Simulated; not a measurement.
## Geometry relaxation of W18S35 (part 2 of 2)

Continued. System: W18S35 (defect cell, 53 atoms in the cell). Method: DFT PBE-D3(BJ), scalar-relativistic, plane waves, PAW, PAW set soft_1, no spin polarisation; cutoff 420 eV, 2×2×1 k-mesh, Gaussian smearing of 0.05 eV. The structure derives from a Materials Project entry. It belongs to a series of runs on one base structure; here: end point A relaxed.

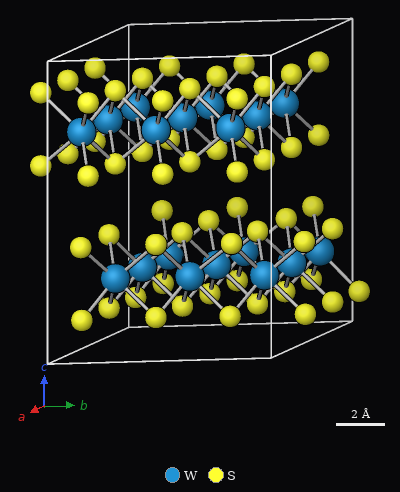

*The geometry at step 4 of the log (ball-and-stick view of the cell of the calculation, seen slightly off an axis; bonded neighbours outside the cell are drawn too).*

```
SCF converged after 9 iterations
Free energy (F): -218581.081166 eV
Harris-Foulkes:  -218581.081166 eV  (|F-HF|=1.25e-8)
Internal energy: -218581.081166 eV  (E = F + TS)
E sigma→0 (E₀):  -218581.081166 eV
Fermi energy:    10.635181 eV
--- Per-component energies (eV) ---
  E_band       = -3990.043716
  E_kinetic    = 11285.387041
  E_local      = -35058.862377  (includes V_loc(G=0)·N_el)
  E_nonlocal   = 753.390829
  E_hartree    = 14668.871065
  E_xc         = -7927.552442
  E_vxc        = -7056.910877  (∫ρ·V_xc dr)
  E_paw        = -175694.241627  (= ΣΔE_a)
  E_vpaw       = -3250.796801  (= ΣTr[D̂ρ^β])
  E_aug_tail   = 0.002767  (compensation charges beyond the density's cutoff)
  E_ewald      = -26587.340785
  E_disp       = -20.735637  (pairwise vdW)
  E_smearing   = -0.000000  (= −TS)
  E_closure    = 0.000000  (closes the sum)
  Σ components = -218581.081166   (vs F -218581.081166, Δ=0.00e0)
--- Forces (eV/Å), atoms counted from 1 ---
  atom   1  W     -0.00687187     0.00074193     0.00251502
  atom   2  W     -0.00061309     0.00052037     0.00179006
  atom   3  S     -0.00045214     0.00093191    -0.00026435
  atom   4  S      0.00256219    -0.00114752     0.00383317
  atom   5  S      0.00000923     0.00021552     0.00060394
  atom   6  W     -0.00052256     0.00101160     0.00480110
  atom   7  W     -0.00025880    -0.00070231    -0.00112711
  atom   8  S      0.00105037    -0.00075937     0.00175703
  atom   9  S     -0.00093626     0.00080474    -0.00435050
  atom  10  S      0.00042907    -0.00019797     0.00055060
  atom  11  S     -0.00050475     0.00203424    -0.00179858
  atom  12  W      0.00326267    -0.00497773    -0.00335159
  atom  13  W      0.00108788     0.00002735    -0.00106578
  atom  14  S     -0.00112999    -0.00077231     0.00034634
  atom  15  S     -0.00064612     0.00038775    -0.00338547
  atom  16  S     -0.00060798     0.00007260    -0.00120913
  atom  17  S      0.00050960     0.00035338    -0.00092839
  atom  18  W     -0.00150582     0.00325621     0.00367480
  atom  19  W      0.00066558     0.00026756     0.00092321
  atom  20  S      0.00104691    -0.00109634     0.00024983
  atom  21  S     -0.00233336    -0.00134203    -0.00339179
  atom  22  S      0.00024744    -0.00011118    -0.00021295
  atom  23  S      0.00260980    -0.00061979    -0.00214868
  atom  24  W      0.00150369     0.00016056     0.00372956
  atom  25  W      0.00038419     0.00036108     0.00144824
  atom  26  S     -0.00119564     0.00109901     0.00037513
  atom  27  S     -0.00142771    -0.00060215    -0.00301037
  atom  28  S     -0.00005098     0.00074069    -0.00010493
  atom  29  S     -0.00060480     0.00050494    -0.00170759
  atom  30  W     -0.00074362    -0.00361616     0.00455257
  atom  31  W     -0.00037067     0.00033966    -0.00063839
  atom  32  S      0.00108348    -0.00031851    -0.00038965
  atom  33  S      0.00017920     0.00049859     0.00105391
  atom  34  S      0.00070519     0.00004093     0.00097382
  atom  35  S      0.00085731     0.00098957    -0.00148729
  atom  36  W      0.00029140     0.00056710     0.00581127
  atom  37  W     -0.00105264     0.00023747    -0.00117863
  atom  38  S     -0.00030468     0.00079141     0.00189360
  atom  39  S     -0.00019116    -0.00027261    -0.00333652
  atom  40  S      0.00070889     0.00083159     0.00024619
  atom  41  S     -0.00017516    -0.00171315    -0.00002926
  atom  42  W      0.00044214    -0.00042859     0.00386757
  atom  43  W     -0.00006951    -0.00078532    -0.00308712
  atom  44  S      0.00053790    -0.00014283    -0.00058171
  atom  45  S      0.00150046     0.00207105    -0.00090094
  atom  46  S      0.00022753     0.00020379     0.00094510
  atom  47  S      0.00151202     0.00108268    -0.00450095
  atom  48  W      0.00252706    -0.00173752     0.00388745
  atom  49  W      0.00011769    -0.00037928    -0.00005112
  atom  50  S     -0.00012751    -0.00108397    -0.00016263
  atom  51  S     -0.00025256     0.00029368    -0.00416513
  atom  52  S      0.00000481    -0.00038557    -0.00010682
  atom  53  S     -0.00311460     0.00175477    -0.00112795
  max |Σ_I F_I| component: 2.82e-5 eV/Å
--- Relaxed structure (4 steps of the walk, 4 accepted, 0 SCFs on fresh bases) ---
  F+E_penalty+E_count = -218581.08116585 eV   max|allowed force component| = 6.872e-3 eV/Å
  atoms:
    - { symbol: W, position: [0.1152529427374642, 0.21833261282381292, 0.2469581665204151] }
    - { symbol: W, position: [0.2221433444544449, 0.111185717082192, 0.7512855915178684] }
    - { symbol: S, position: [0.11115957080127294, 0.2221591965309064, 0.6301779523549376] }
    - { symbol: S, position: [0.22235631711750048, 0.11118364258770069, 0.12338095261600905] }
    - { symbol: S, position: [0.11098238126816323, 0.22235614918991173, 0.8720607694804329] }
    - { symbol: W, position: [0.11101486785901402, 0.555488137388897, 0.251620543852427] }
    - { symbol: W, position: [0.2221755606820512, 0.44453317046429186, 0.7510287389380631] }
    - { symbol: S, position: [0.11113501668409836, 0.5557003889210422, 0.6300193627990668] }
    - { symbol: S, position: [0.21952891227535706, 0.4423403372423926, 0.12887370181730093] }
    - { symbol: S, position: [0.1109730552269294, 0.555608314482671, 0.8719241079641692] }
    - { symbol: S, position: [0.22278614513470368, 0.4376964554313439, 0.37007305231988546] }
    - { symbol: W, position: [0.11521667956813769, 0.8969206879758453, 0.2469870782277485] }
    - { symbol: W, position: [0.22215860020509404, 0.7778857132663191, 0.7510338135949706] }
    - { symbol: S, position: [0.11117281701536308, 0.889242721805981, 0.6301697504920948] }
    - { symbol: S, position: [0.21950547468661344, 0.7771746366633868, 0.12889007958179174] }
    - { symbol: S, position: [0.11098211436607286, 0.8888671816386391, 0.872076542344773] }
    - { symbol: S, position: [0.22278023605742517, 0.7850511422392678, 0.3700630249905827] }
    - { symbol: W, position: [0.43669699308388454, 0.21833512157674106, 0.2469202025011554] }
    - { symbol: W, position: [0.5554272597572838, 0.1111534448294863, 0.7510146807424543] }
    - { symbol: S, position: [0.44408347469867177, 0.2221792482414797, 0.6301584923260162] }
    - { symbol: S, position: [0.5564147630867518, 0.11402653345755304, 0.12884275778075382] }
    - { symbol: S, position: [0.44446787941761634, 0.22235467618089322, 0.8720589290848607] }
    - { symbol: S, position: [0.5484568261163083, 0.11077332355107027, 0.3700615871343442] }
    - { symbol: W, position: [0.4431407184779341, 0.5527501784391279, 0.24922707741036104] }
    - { symbol: W, position: [0.5554305149716725, 0.44452270904392044, 0.7510219405582785] }
    - { symbol: S, position: [0.44434699909719944, 0.5555963170951081, 0.6300519783218467] }
    - { symbol: S, position: [0.5564070738249411, 0.44239041392827605, 0.12885463166117553] }
    - { symbol: S, position: [0.44439685769368464, 0.5557055107953057, 0.8719860648266641] }
    - { symbol: S, position: [0.5484797784513815, 0.4377077871326751, 0.37005155651592] }
    - { symbol: W, position: [0.4431554817711407, 0.890422915474859, 0.24922193950085755] }
    - { symbol: W, position: [0.5554710992710111, 0.7778507181858594, 0.7509699372645395] }
    - { symbol: S, position: [0.4443250898543724, 0.8889715241047058, 0.6300592408335265] }
    - { symbol: S, position: [0.5556898795723288, 0.7778516624030956, 0.12932624398247863] }
    - { symbol: S, position: [0.4443930117252071, 0.888928756504271, 0.8719753852850123] }
    - { symbol: S, position: [0.555662347974311, 0.7778410937216989, 0.36929825588182114] }
    - { symbol: W, position: [0.7780190650660302, 0.22250613815867681, 0.25161187151434994] }
    - { symbol: W, position: [0.8888033544339003, 0.11115207760504574, 0.7510367117907473] }
    - { symbol: S, position: [0.7776358313422206, 0.22217022159582714, 0.6300164306506463] }
    - { symbol: S, position: [0.8912107370521418, 0.11401953873471134, 0.12887757573135475] }
    - { symbol: S, position: [0.7776892328903577, 0.22232787882351296, 0.8719190068599311] }
    - { symbol: S, position: [0.8958386256529878, 0.11078678521815907, 0.3700580858732781] }
    - { symbol: W, position: [0.7780315618930942, 0.555520109691312, 0.2516205776496247] }
    - { symbol: W, position: [0.8887999209619096, 0.4445185958560146, 0.7509137064215895] }
    - { symbol: S, position: [0.7776364947046515, 0.5557058474082749, 0.6300327245603559] }
    - { symbol: S, position: [0.8890063318787959, 0.44449563920650975, 0.13158894812564656] }
    - { symbol: S, position: [0.777707765675483, 0.5556110216212979, 0.8719165078209999] }
    - { symbol: S, position: [0.8889982146437625, 0.444489597425989, 0.3729554188353215] }
    - { symbol: W, position: [0.7807777147651599, 0.8904036671404056, 0.24924204596210922] }
    - { symbol: W, position: [0.8888117826879307, 0.7779041842661639, 0.7510338696107645] }
    - { symbol: S, position: [0.7777345225934521, 0.8889973067651279, 0.6300625927121105] }
    - { symbol: S, position: [0.8912044339330204, 0.7771967432252778, 0.1288947173392085] }
    - { symbol: S, position: [0.7776112819839112, 0.8889292799561717, 0.8719929148231707] }
    - { symbol: S, position: [0.8958178428557884, 0.7850459269007966, 0.37007916269419583] }
```

### Trajectory as extended XYZ (Å, eV, eV/Å), 2 of the 4 frames kept, from step=1 to step=4
```
53
Lattice="9.5527 0.0000 0.0000 -4.7763 8.2729 0.0000 0.0000 0.0000 12.9783" Properties=species:S:1:pos:R:3:forces:R:3 step=1 energy=-218579.64673
W     0.0015    1.8596    3.2279    0.0675  -0.9296   0.1240
W     1.6322    0.9237    9.7580   -1.2825   0.5084   0.3400
S     0.0332    1.8522    8.2314   -0.4406  -0.6718  -0.7929
S     1.5657    0.9104    1.7001    0.1272  -0.0861  -0.2578
S    -0.0019    1.8527   11.3584   -0.1237  -0.6449  -0.4567
W    -1.6001    4.6049    3.2301    0.6445  -0.3644   0.2339
W    -0.0232    3.6213    9.7486    1.2295   1.7324   0.7249
S    -1.5501    4.5979    8.2102   -0.6548  -0.4025  -0.8225
S    -0.0383    3.6722    1.6810    0.1860  -0.1873  -0.5986
S    -1.5697    4.5982   11.3102   -0.2896  -0.1232   0.2085
S     0.0442    3.6449    4.8018   -0.2180   0.1259   0.1123
W    -3.1720    7.3346    3.2560   -0.3088   1.2903  -0.2196
W    -1.6432    6.4051    9.7265    1.5657   0.6562   0.2392
S    -3.2371    7.4176    8.2291    0.4126  -0.7846  -1.2399
S    -1.5549    6.4594    1.7118   -0.9884  -0.4837  -1.3915
S    -3.1917    7.3472   11.2338   -0.0757  -0.0227   1.4726
S    -1.5645    6.4292    4.7466   -0.3615   0.1652   1.3697
W     3.1598    1.8534    3.1969   -0.2517  -0.5117   0.5561
W     4.7610    0.8551    9.7193    0.5892   1.5201   0.2473
S     3.1818    1.7672    8.1506    0.1103   0.8794   0.1595
S     4.7889    0.9078    1.7276   -0.4595  -0.0440  -0.9739
S     3.2093    1.8719   11.2568    0.2052  -0.6065   1.0964
S     4.7482    0.9285    4.8192   -0.6011  -0.5355  -0.3349
W     1.5760    4.5890    3.2154    0.6505  -0.3271   0.7223
W     3.1695    3.6880    9.7757    0.8114  -0.0600  -1.2885
S     1.6083    4.6218    8.1756   -0.3782  -0.7739  -0.0970
S     3.1991    3.7053    1.6578   -0.2124  -0.4686  -0.3419
S     1.6206    4.6135   11.3234   -0.6488  -0.0886  -0.1768
S     3.1972    3.6569    4.7915   -0.8837  -0.2232   0.2475
W     0.0008    7.2791    3.2199    0.5977   2.2267   1.1028
W     1.5737    6.4179    9.7039    0.4888   0.5692   0.6350
S    -0.0322    7.3447    8.1545   -0.0443  -0.4890  -0.2347
S     1.6299    6.4332    1.6815   -0.3961  -0.3168  -0.7903
S     0.0235    7.3503   11.2920   -0.5408  -0.5117   0.0767
S     1.6255    6.4619    4.7976   -0.2765  -0.6476   0.1212
W     6.3292    1.8198    3.2600    0.9028   0.9227   0.3758
W     7.9119    0.9093    9.7315    1.3665   0.3105   0.1381
S     6.3238    1.8729    8.1658    0.1784  -0.3273   0.0099
S     7.9151    0.8893    1.6964    0.3782   0.6377  -0.3229
S     6.4079    1.8465   11.2986   -0.8834  -0.1890   0.1009
S     7.9544    0.9658    4.8417    0.3955  -0.5950  -0.6392
W     4.7292    4.5965    3.2611    1.3137   0.1344  -0.5341
W     6.3626    3.6896    9.7527    0.0253  -0.1470  -0.3152
S     4.7498    4.6333    8.1781    0.1893  -0.8506  -0.2055
S     6.3995    3.6848    1.6820   -0.7869  -0.1750   0.0098
S     4.8154    4.6070   11.3396   -0.4345  -0.2324  -0.0262
S     6.3861    3.7403    4.7816   -0.4366  -0.6994   0.4738
W     3.1866    7.3314    3.2128    0.1996   1.2356   1.8390
W     4.7819    6.3914    9.7307   -0.8357   1.2400   0.5876
S     3.2219    7.3693    8.1581   -0.4990  -0.2339   0.0124
S     4.7688    6.4551    1.7300    0.6364  -0.4515  -1.1000
S     3.1767    7.3571   11.3078   -0.0488  -0.2556  -0.3696
S     4.7708    6.4447    4.8123    0.0901   0.3068   0.1923
53
Lattice="9.5527 0.0000 0.0000 -4.7763 8.2729 0.0000 0.0000 0.0000 12.9783" Properties=species:S:1:pos:R:3:forces:R:3 step=4 energy=-218581.08117
W     0.0581    1.8062    3.2051   -0.0069   0.0007   0.0025
W     1.5910    0.9198    9.7504   -0.0006   0.0005   0.0018
S     0.0008    1.8379    8.1786   -0.0005   0.0009  -0.0003
S     1.5930    0.9198    1.6013    0.0026  -0.0011   0.0038
S    -0.0019    1.8395   11.3179    0.0000   0.0002   0.0006
W    -1.5927    4.5955    3.2656   -0.0005   0.0010   0.0048
W    -0.0009    3.6776    9.7471   -0.0003  -0.0007  -0.0011
S    -1.5926    4.5972    8.1766    0.0010  -0.0008   0.0018
S    -0.0157    3.6594    1.6726   -0.0009   0.0008  -0.0044
S    -1.5937    4.5965   11.3161    0.0004  -0.0002   0.0006
S     0.0376    3.6210    4.8029   -0.0005   0.0020  -0.0018
W    -3.1834    7.4201    3.2055    0.0033  -0.0050  -0.0034
W    -1.5932    6.4353    9.7471    0.0011   0.0000  -0.0011
S    -3.1853    7.3566    8.1785   -0.0011  -0.0008   0.0003
S    -1.6152    6.4295    1.6728   -0.0006   0.0004  -0.0034
S    -3.1854    7.3535   11.3181   -0.0006   0.0001  -0.0012
S    -1.6215    6.4946    4.8028    0.0005   0.0004  -0.0009
W     3.1288    1.8063    3.2046   -0.0015   0.0033   0.0037
W     4.7749    0.9196    9.7469    0.0007   0.0003   0.0009
S     3.1810    1.8381    8.1784    0.0010  -0.0011   0.0003
S     4.7706    0.9433    1.6722   -0.0023  -0.0013  -0.0034
S     3.1838    1.8395   11.3178    0.0002  -0.0001  -0.0002
S     4.7101    0.9164    4.8028    0.0026  -0.0006  -0.0021
W     1.5931    4.5728    3.2345    0.0015   0.0002   0.0037
W     3.1827    3.6775    9.7470    0.0004   0.0004   0.0014
S     1.5910    4.5964    8.1770   -0.0012   0.0011   0.0004
S     3.2022    3.6598    1.6723   -0.0014  -0.0006  -0.0030
S     1.5909    4.5973   11.3169   -0.0001   0.0007  -0.0001
S     3.1488    3.6211    4.8026   -0.0006   0.0005  -0.0017
W    -0.0196    7.3663    3.2345   -0.0007  -0.0036   0.0046
W     1.5910    6.4350    9.7463   -0.0004   0.0003  -0.0006
S    -0.0015    7.3543    8.1771    0.0011  -0.0003  -0.0004
S     1.5930    6.4351    1.6784    0.0002   0.0005   0.0011
S    -0.0007    7.3540   11.3167    0.0007   0.0000   0.0010
S     1.5928    6.4350    4.7929    0.0009   0.0010  -0.0015
W     6.3694    1.8408    3.2655    0.0003   0.0006   0.0058
W     7.9595    0.9195    9.7472   -0.0011   0.0002  -0.0012
S     6.3673    1.8380    8.1765   -0.0003   0.0008   0.0019
S     7.9688    0.9433    1.6726   -0.0002  -0.0003  -0.0033
S     6.3671    1.8393   11.3160    0.0007   0.0008   0.0002
S     8.0285    0.9165    4.8027   -0.0002  -0.0017   0.0000
W     4.7789    4.5957    3.2656    0.0004  -0.0004   0.0039
W     6.3672    3.6774    9.7456   -0.0001  -0.0008  -0.0031
S     4.7743    4.5973    8.1767    0.0005  -0.0001  -0.0006
S     6.3693    3.6772    1.7078    0.0015   0.0021  -0.0009
S     4.7754    4.5965   11.3160    0.0002   0.0002   0.0009
S     6.3693    3.6772    4.8403    0.0015   0.0011  -0.0045
W     3.2056    7.3662    3.2347    0.0025  -0.0017   0.0039
W     4.7750    6.4355    9.7471    0.0001  -0.0004  -0.0001
S     3.1833    7.3545    8.1771   -0.0001  -0.0011  -0.0002
S     4.8012    6.4296    1.6728   -0.0003   0.0003  -0.0042
S     3.1824    7.3540   11.3170    0.0000  -0.0004  -0.0001
S     4.8078    6.4946    4.8030   -0.0031   0.0018  -0.0011
```

### Summary

| quantity | value |
| --- | --- |
| outcome | converged |
| electrons treated | 462 |
| free energy | −218581.0812 eV |
| Fermi energy | 10.635 eV |
| final volume | 1025.65 Å³ |
| largest force (length of the vector) at the end | 0.007 eV/Å |
| wall time | 95 s (CPU time 12 min) |
| peak memory | 4.8 GiB |

Spin–orbit coupling is left out, which matters for W. The k-point mesh may be coarse for a cell of this size, so the results may not be converged.

Hardware used: 8 threads of Arm Neoverse N1. The host was shared with other jobs. The program was a development build.
